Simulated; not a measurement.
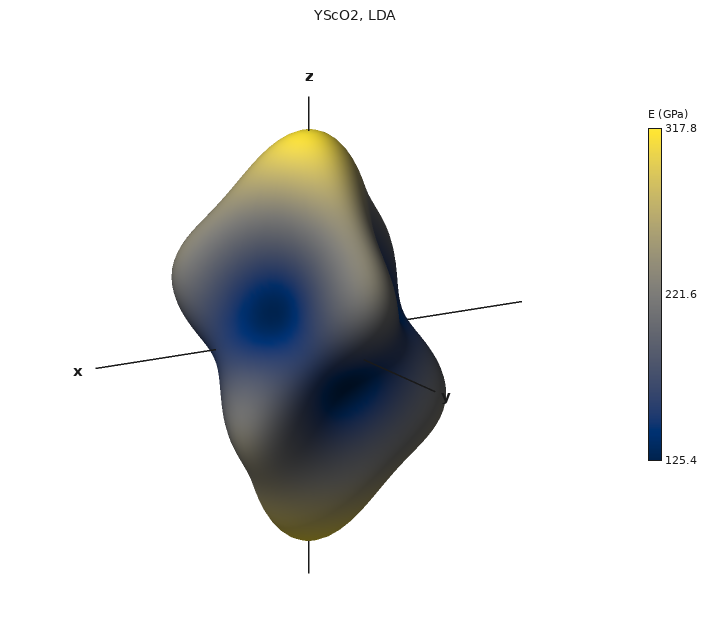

The figure shows the Young's modulus as a surface whose radius and colour give its value in each direction for YScO₂, space group R-3m (No. 166).

Structure:
```yaml
crystal:
  lattice:
    - [1.75002, 1.01037, 5.99632]
    - [-1.75002, 1.01037, 5.99632]
    - [0.00000, -2.02075, 5.99632]
  atoms:
    - { symbol: Y, position: [0.50000, 0.50000, 0.50000] }
    - { symbol: Sc, position: [0.00000, 0.00000, 0.00000] }
    - { symbol: O, position: [0.11006, 0.11006, 0.11006] }
    - { symbol: O, position: [0.88994, 0.88994, 0.88994] }
```

Computed with an electronic-structure code: elastic stress-strain coefficients at zero temperature from small strains of the given cell, Voigt order xx yy zz yz xz xy, Cartesian axes of the cell vectors; plane waves with PAW datasets, Γ-centred k mesh. Level: LDA, no spin polarisation.

```json
{"setting": "wave cutoff", "value": "420 eV"}
{"setting": "k mesh", "value": "12×12×12"}
{"setting": "occupations", "value": "Fermi–Dirac"}
{"setting": "smearing width", "value": "0.15 eV"}
{"setting": "ions", "value": "clamped"}
{"setting": "strain amplitude", "value": "0.005"}
```

**How anisotropic is Young's modulus?**

Over all directions E runs from 125 to 318 GPa, a ratio of 2.5, a strong anisotropy.

**What is E along the Cartesian axes and along their diagonal?**

E is 162 GPa along x, 162 GPa along y and 318 GPa along z, and 138 GPa along the body diagonal x + y + z.

Caveats: metal sensitive to the k mesh.

The LDA elastic-constant run behind this (4 atoms in its input) took 6.6 min of wall time on one thread of Arm Neoverse N1, with a peak memory of 0.89 GiB. Launch command: `dft run input.yaml --threads 1 --pin off --max-ram 3072MiB --backend cpu --events-out ev --progress --plain --runs-dir out`. The host was shared with other jobs. The program was a development build.
